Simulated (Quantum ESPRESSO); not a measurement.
# Neighbours in SrCoO₃, shell by shell

SrCoO₃ (space group P4/mmm, No. 123), a = 3.751 Å and c = 4.022 Å. The picture shows the structure after relaxing cell and atoms with PBE in Quantum ESPRESSO.

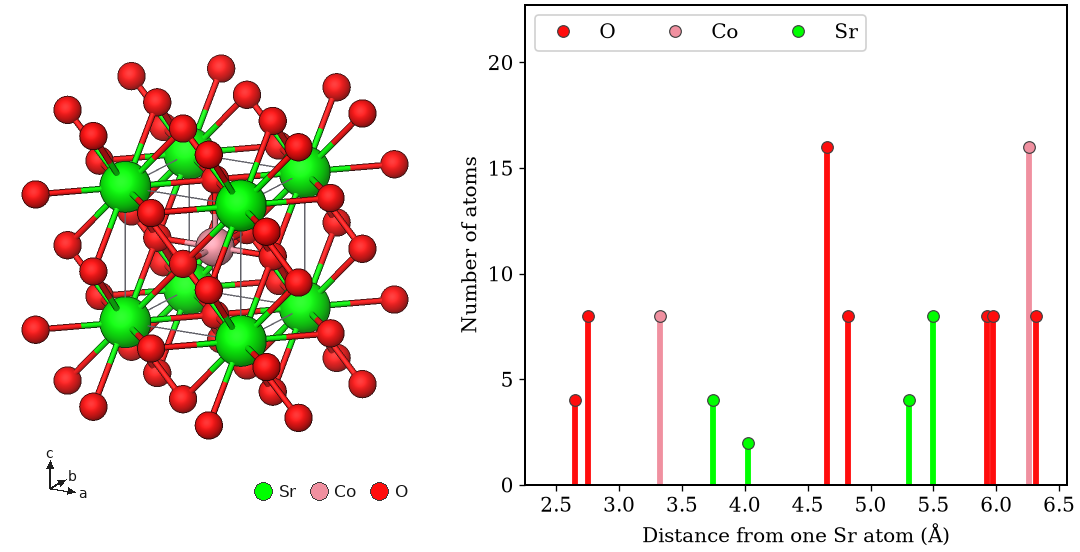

Counting outward from one Sr, the atoms come in shells: 4 O at 2.65 Å, 8 O at 2.75 Å, 8 Co at 3.33 Å and 4 Sr at 3.75 Å. A pair distribution function has its peaks at these distances, each broadened by the atoms' motion. The nearest other Sr atoms lie 3.75 Å away, 1.41 times as far as the first shell.

```
distance (Å)  element  atoms
       2.652        O      4
       2.750        O      8
       3.328       Co      8
       3.751       Sr      4
       4.022       Sr      2
       4.651        O     16
       4.817        O      8
       5.304       Sr      4
       5.499       Sr      8
       5.930        O      8
       5.975        O      8
       6.262       Co     16
       6.317        O      8
```

Cost of the run (Quantum ESPRESSO's pw.x, cell relaxation, PBE, spin-polarised, SrCoO3, 10 atoms, k-mesh 4×6×6, cutoff 612.3 eV): 14 min of wall time on 4 MPI ranks of Arm Neoverse V2, shared host.

[This study's Quantum ESPRESSO runs used version 7.5.]
